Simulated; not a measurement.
# BF₂H₂N (SMILES NB(F)F): the energy over two coordinates, part 4 of 4

Gaussian basis. Earlier steps stand in the parts before.

### 40 B2–N1–H6 = 134.4°, H5–N1–B2–F3 = -20.0°

Contents of ccsdt-tzvpp/in.yaml:

```yaml
crystal:
  periodic: [false, false, false]
  atoms:
    - {symbol: N, position_ang: [-0.210679, 0.687583, -0.156839]}
    - {symbol: B, position_ang: [0.457268, -0.518158, 0.038308]}
    - {symbol: F, position_ang: [1.622254, -0.763742, -0.553471]}
    - {symbol: F, position_ang: [-0.046823, -1.465567, 0.823173]}
    - {symbol: H, position_ang: [0.424955, 1.389545, -0.488703]}
    - {symbol: H, position_ang: [-1.159787, 0.991423, -0.039406]}
basis:
  gaussian: {orbitals: def2-TZVPP}
correlation: {method: ccsd_t}
```

The log of the run, shortened:

```text
Functional definition: HF
  name "HF"
  cite "Fock, Z. Phys. 61, 126 (1930) doi:10.1007/BF01340294"
  parent pbe
[...]
959 factors; integrals over basis functions are off by at most 1.0e-3 eV
[...]
mean field -7604.98744196 eV, -279.4781336465 hartree, gradient 3.5e-6 eV, S^2 0.000000; 0 other end points of the search recorded, 0 dependent functions left out
4 core orbitals not correlated: weight in the atoms' cores, before any rotation towards them, 1.000 or more for the frozen orbitals, at most 0.000 for the correlated occupied ones
reference -7604.98744196 eV, -279.4781336465 hartree; 12, 12 occupied and 136, 136 virtual orbitals, 959 factors
second order -21.83428937 eV of doubles, -0.00000000 eV of singles
cycle   1  -21.65497156 eV  change    1.8e-1 eV  update   8.5e-2
[...]
cycle   9  -22.12462047 eV  change   -5.8e-6 eV  update   1.7e-5
perturbative correction -0.68760748 eV, -0.0252691089 hartree
Total energy: -7627.79966992 eV, -280.3164675611 hartree
```

It took 45 s on 2 threads, shared host; peak memory 1.1 GiB.

### 41 B2–N1–H6 = 140.4°, H5–N1–B2–F3 = -170.0°

Contents of ccsdt-tzvpp/in.yaml:

```yaml
crystal:
  periodic: [false, false, false]
  atoms:
    - {symbol: N, position_ang: [-0.210679, 0.687583, -0.156839]}
    - {symbol: B, position_ang: [0.577878, -0.449801, -0.006572]}
    - {symbol: F, position_ang: [0.033174, -1.638783, 0.232859]}
    - {symbol: F, position_ang: [1.902802, -0.386188, -0.097331]}
    - {symbol: H, position_ang: [0.424955, 1.389545, -0.488703]}
    - {symbol: H, position_ang: [-1.159787, 0.991423, -0.039406]}
basis:
  gaussian: {orbitals: def2-TZVPP}
correlation: {method: ccsd_t}
```

The log of the run, shortened:

```text
[... 4 set-up lines as earlier in the session ...]
[...]
959 factors; integrals over basis functions are off by at most 1.4e-3 eV
[...]
mean field -7604.91274268 eV, -279.4753884987 hartree, gradient 2.9e-6 eV, S^2 0.000000; 0 other end points of the search recorded, 0 dependent functions left out
4 core orbitals not correlated: weight in the atoms' cores, before any rotation towards them, 1.000 or more for the frozen orbitals, at most 0.000 for the correlated occupied ones
reference -7604.91274268 eV, -279.4753884987 hartree; 12, 12 occupied and 136, 136 virtual orbitals, 959 factors
second order -21.85140690 eV of doubles, -0.00000000 eV of singles
cycle   1  -21.66869120 eV  change    1.8e-1 eV  update   8.5e-2
[...]
cycle   9  -22.13879209 eV  change   -9.1e-7 eV  update   1.5e-5
perturbative correction -0.68943831 eV, -0.0253363905 hartree
Total energy: -7627.74097308 eV, -280.3143104921 hartree
```

Run time: 44 s. Hardware: 2 threads, shared host; peak memory 1.1 GiB.

### 42 B2–N1–H6 = 140.4°, H5–N1–B2–F3 = -140.0°

Contents of ccsdt-tzvpp/in.yaml:

```yaml
crystal:
  periodic: [false, false, false]
  atoms:
    - {symbol: N, position_ang: [-0.210679, 0.687583, -0.156839]}
    - {symbol: B, position_ang: [0.577878, -0.449801, -0.006572]}
    - {symbol: F, position_ang: [0.124776, -1.652083, -0.348514]}
    - {symbol: F, position_ang: [1.811203, -0.372886, 0.484039]}
    - {symbol: H, position_ang: [0.424955, 1.389545, -0.488703]}
    - {symbol: H, position_ang: [-1.159787, 0.991423, -0.039406]}
basis:
  gaussian: {orbitals: def2-TZVPP}
correlation: {method: ccsd_t}
```

The log of the run, shortened:

```text
[... 4 set-up lines as earlier in the session ...]
[...]
959 factors; integrals over basis functions are off by at most 1.0e-3 eV
[...]
mean field -7604.60094274 eV, -279.4639300619 hartree, gradient 2.9e-6 eV, S^2 0.000000; 0 other end points of the search recorded, 0 dependent functions left out
4 core orbitals not correlated: weight in the atoms' cores, before any rotation towards them, 1.000 or more for the frozen orbitals, at most 0.000 for the correlated occupied ones
reference -7604.60094274 eV, -279.4639300619 hartree; 12, 12 occupied and 136, 136 virtual orbitals, 959 factors
second order -21.85226107 eV of doubles, -0.00000000 eV of singles
cycle   1  -21.66706105 eV  change    1.9e-1 eV  update   8.6e-2
[...]
cycle   9  -22.13845234 eV  change   -2.0e-5 eV  update   2.4e-5
perturbative correction -0.69006794 eV, -0.0253595289 hartree
Total energy: -7627.42946301 eV, -280.3028627084 hartree
```

It took 44 s on 2 threads, shared host; peak memory 1.1 GiB.

### 43 B2–N1–H6 = 140.4°, H5–N1–B2–F3 = -110.0°

Contents of ccsdt-tzvpp/in.yaml:

```yaml
crystal:
  periodic: [false, false, false]
  atoms:
    - {symbol: N, position_ang: [-0.210679, 0.687583, -0.156839]}
    - {symbol: B, position_ang: [0.577878, -0.449801, -0.006572]}
    - {symbol: F, position_ang: [0.442316, -1.494002, -0.818344]}
    - {symbol: F, position_ang: [1.493667, -0.530964, 0.953870]}
    - {symbol: H, position_ang: [0.424955, 1.389545, -0.488703]}
    - {symbol: H, position_ang: [-1.159787, 0.991423, -0.039406]}
basis:
  gaussian: {orbitals: def2-TZVPP}
correlation: {method: ccsd_t}
```

The log of the run, shortened:

```text
[... 4 set-up lines as earlier in the session ...]
[...]
959 factors; integrals over basis functions are off by at most 1.1e-3 eV
[...]
mean field -7604.18303715 eV, -279.4485723148 hartree, gradient 1.7e-6 eV, S^2 0.000000; 0 other end points of the search recorded, 0 dependent functions left out
4 core orbitals not correlated: weight in the atoms' cores, before any rotation towards them, 1.000 or more for the frozen orbitals, at most 0.000 for the correlated occupied ones
reference -7604.18303715 eV, -279.4485723148 hartree; 12, 12 occupied and 136, 136 virtual orbitals, 959 factors
second order -21.84206999 eV of doubles, -0.00000000 eV of singles
cycle   1  -21.65572625 eV  change    1.9e-1 eV  update   8.6e-2
[...]
cycle  10  -22.12724924 eV  change   -1.9e-6 eV  update   1.0e-5
perturbative correction -0.68863961 eV, -0.0253070390 hartree
Total energy: -7626.99892600 eV, -280.2870407649 hartree
```

It took 46 s on 2 threads, shared host; peak memory 1.1 GiB.

### 44 B2–N1–H6 = 140.4°, H5–N1–B2–F3 = -80.0°

Contents of ccsdt-tzvpp/in.yaml:

```yaml
crystal:
  periodic: [false, false, false]
  atoms:
    - {symbol: N, position_ang: [-0.210679, 0.687583, -0.156839]}
    - {symbol: B, position_ang: [0.577878, -0.449801, -0.006572]}
    - {symbol: F, position_ang: [0.900709, -1.206898, -1.050742]}
    - {symbol: F, position_ang: [1.035277, -0.818066, 1.186270]}
    - {symbol: H, position_ang: [0.424955, 1.389545, -0.488703]}
    - {symbol: H, position_ang: [-1.159787, 0.991423, -0.039406]}
basis:
  gaussian: {orbitals: def2-TZVPP}
correlation: {method: ccsd_t}
```

The log of the run, shortened:

```text
[... 4 set-up lines as earlier in the session ...]
[...]
958 factors; integrals over basis functions are off by at most 1.2e-3 eV
[...]
mean field -7604.10059555 eV, -279.4455426418 hartree, gradient 1.4e-6 eV, S^2 0.000000; 0 other end points of the search recorded, 0 dependent functions left out
4 core orbitals not correlated: weight in the atoms' cores, before any rotation towards them, 1.000 or more for the frozen orbitals, at most 0.000 for the correlated occupied ones
reference -7604.10059555 eV, -279.4455426418 hartree; 12, 12 occupied and 136, 136 virtual orbitals, 958 factors
second order -21.83816501 eV of doubles, -0.00000000 eV of singles
cycle   1  -21.65193497 eV  change    1.9e-1 eV  update   8.7e-2
[...]
cycle   9  -22.12316344 eV  change   -2.2e-5 eV  update   2.6e-5
perturbative correction -0.68800482 eV, -0.0252837108 hartree
Total energy: -7626.91176380 eV, -280.2838376133 hartree
```

Wall time 45 s (2 threads, shared host); peak memory 1.1 GiB.

### 45 B2–N1–H6 = 140.4°, H5–N1–B2–F3 = -50.0°

Contents of ccsdt-tzvpp/in.yaml:

```yaml
crystal:
  periodic: [false, false, false]
  atoms:
    - {symbol: N, position_ang: [-0.210679, 0.687583, -0.156839]}
    - {symbol: B, position_ang: [0.577878, -0.449801, -0.006572]}
    - {symbol: F, position_ang: [1.377130, -0.867700, -0.983437]}
    - {symbol: F, position_ang: [0.558858, -1.157262, 1.118969]}
    - {symbol: H, position_ang: [0.424955, 1.389545, -0.488703]}
    - {symbol: H, position_ang: [-1.159787, 0.991423, -0.039406]}
basis:
  gaussian: {orbitals: def2-TZVPP}
correlation: {method: ccsd_t}
```

The log of the run, shortened:

```text
[... 4 set-up lines as earlier in the session ...]
[...]
959 factors; integrals over basis functions are off by at most 1.2e-3 eV
[...]
mean field -7604.45182896 eV, -279.4584502318 hartree, gradient 1.9e-6 eV, S^2 0.000000; 0 other end points of the search recorded, 0 dependent functions left out
4 core orbitals not correlated: weight in the atoms' cores, before any rotation towards them, 1.000 or more for the frozen orbitals, at most 0.000 for the correlated occupied ones
reference -7604.45182896 eV, -279.4584502318 hartree; 12, 12 occupied and 136, 136 virtual orbitals, 959 factors
second order -21.85028915 eV of doubles, -0.00000000 eV of singles
cycle   1  -21.66436965 eV  change    1.9e-1 eV  update   8.6e-2
[...]
cycle  10  -22.13606716 eV  change   -5.1e-6 eV  update   8.0e-6
perturbative correction -0.68987518 eV, -0.0253524451 hartree
Total energy: -7627.27777130 eV, -280.2972881407 hartree
```

Run time: 45 s. Hardware: 2 threads, shared host; peak memory 1.1 GiB.

### 46 B2–N1–H6 = 140.4°, H5–N1–B2–F3 = -20.0°

Contents of ccsdt-tzvpp/in.yaml:

```yaml
crystal:
  periodic: [false, false, false]
  atoms:
    - {symbol: N, position_ang: [-0.210679, 0.687583, -0.156839]}
    - {symbol: B, position_ang: [0.577878, -0.449801, -0.006572]}
    - {symbol: F, position_ang: [1.743921, -0.567296, -0.634462]}
    - {symbol: F, position_ang: [0.192066, -1.457666, 0.769999]}
    - {symbol: H, position_ang: [0.424955, 1.389545, -0.488703]}
    - {symbol: H, position_ang: [-1.159787, 0.991423, -0.039406]}
basis:
  gaussian: {orbitals: def2-TZVPP}
correlation: {method: ccsd_t}
```

The log of the run, shortened:

```text
[... 4 set-up lines as earlier in the session ...]
[...]
959 factors; integrals over basis functions are off by at most 1.0e-3 eV
[...]
mean field -7604.84409858 eV, -279.4728658745 hartree, gradient 3.4e-6 eV, S^2 0.000000; 0 other end points of the search recorded, 0 dependent functions left out
4 core orbitals not correlated: weight in the atoms' cores, before any rotation towards them, 1.000 or more for the frozen orbitals, at most 0.000 for the correlated occupied ones
reference -7604.84409858 eV, -279.4728658745 hartree; 12, 12 occupied and 136, 136 virtual orbitals, 959 factors
second order -21.85211961 eV of doubles, -0.00000000 eV of singles
cycle   1  -21.66874976 eV  change    1.8e-1 eV  update   8.5e-2
[...]
cycle   9  -22.13920035 eV  change   -5.6e-6 eV  update   1.7e-5
perturbative correction -0.68969655 eV, -0.0253458808 hartree
Total energy: -7627.67299548 eV, -280.3118123616 hartree
```

It took 44 s on 2 threads, shared host; peak memory 1.1 GiB.

### 47 The surface

CCSD(T) less its value at the minimum (kJ/mol); rows: angle B2–N1–H6, columns: dihedral angle H5–N1–B2–F3.

```csv
° / °,-170.0,-140.0,-110.0,-80.0,-50.0,-20.0
104.4,24.5,54.6,96.2,104.5,69.2,31.1
110.4,12.2,43.0,85.7,94.4,58.0,18.9
116.4,4.8,36.0,79.5,88.3,51.3,11.6
122.4,2.3,33.7,77.4,86.3,49.0,9.2
128.4,4.8,36.0,79.5,88.3,51.3,11.6
134.4,12.2,43.0,85.8,94.4,58.0,18.9
140.4,24.6,54.6,96.2,104.6,69.3,31.1
```

PBE0-D4 less CCSD(T), both from the minimum (kJ/mol); rows: angle B2–N1–H6, columns: dihedral angle H5–N1–B2–F3.

```csv
° / °,-170.0,-140.0,-110.0,-80.0,-50.0,-20.0
104.4,-0.3,-1.1,-1.9,-2.0,-1.4,-0.5
110.4,-0.2,-0.9,-1.8,-1.9,-1.3,-0.3
116.4,-0.1,-0.9,-1.8,-1.8,-1.2,-0.2
122.4,-0.1,-0.8,-1.7,-1.8,-1.2,-0.2
128.4,-0.1,-0.9,-1.8,-1.8,-1.2,-0.2
134.4,-0.2,-0.9,-1.8,-1.9,-1.3,-0.3
140.4,-0.3,-1.1,-1.9,-2.0,-1.4,-0.5
```

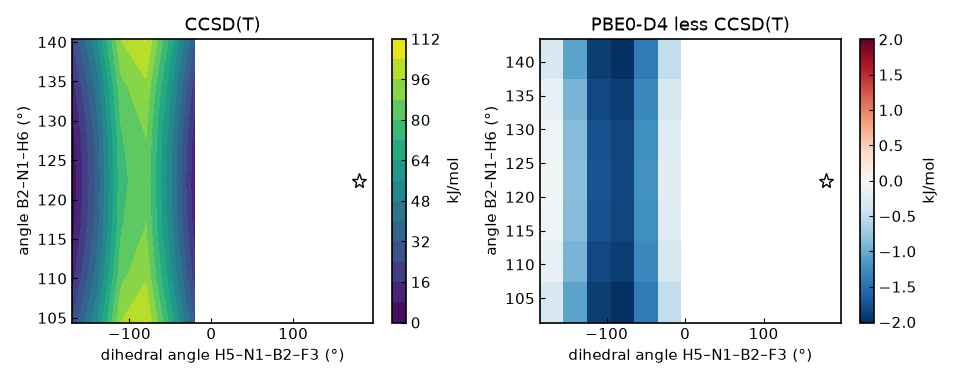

The CCSD(T) surface and one method's error on it; the star marks the minimum.

Miss and cost, level by level (times from a shared host):

```csv
method,RMS deviation from CCSD(T) (kJ/mol),mean time a point
PBE-D4,1.8,1.9 s
r2SCAN-D4,0.5,4 s
PBE0-D4,1.3,2.3 s
Hartree-Fock,1.6,part of the CCSD(T) run
MP2,0.3,part of the CCSD(T) run
CCSD,0.2,part of the CCSD(T) run
CCSD(T),0,44 s
```

For cost: r2SCAN-D4 comes within 0.5 kJ/mol at 4 s a point, where CCSD(T) needs 44 s.

### 48 What came out

What follows sums up all 4 parts.

```
                  quantity                                                                               value
                    points                                                                                  42
lowest grid point, CCSD(T)                                                     2.3 kJ/mol at 122.4 °, -170.0 °
        highest grid point                                                                        104.6 kJ/mol
RMS deviation from CCSD(T)  PBE-D4 1.8, r2SCAN-D4 0.5, PBE0-D4 1.3, Hartree-Fock 1.6, MP2 0.3, CCSD 0.2 kJ/mol
     largest T1 diagnostic                                                                               0.012
```

Over the grid CCSD stays nearest to CCSD(T) and PBE-D4 strays most.
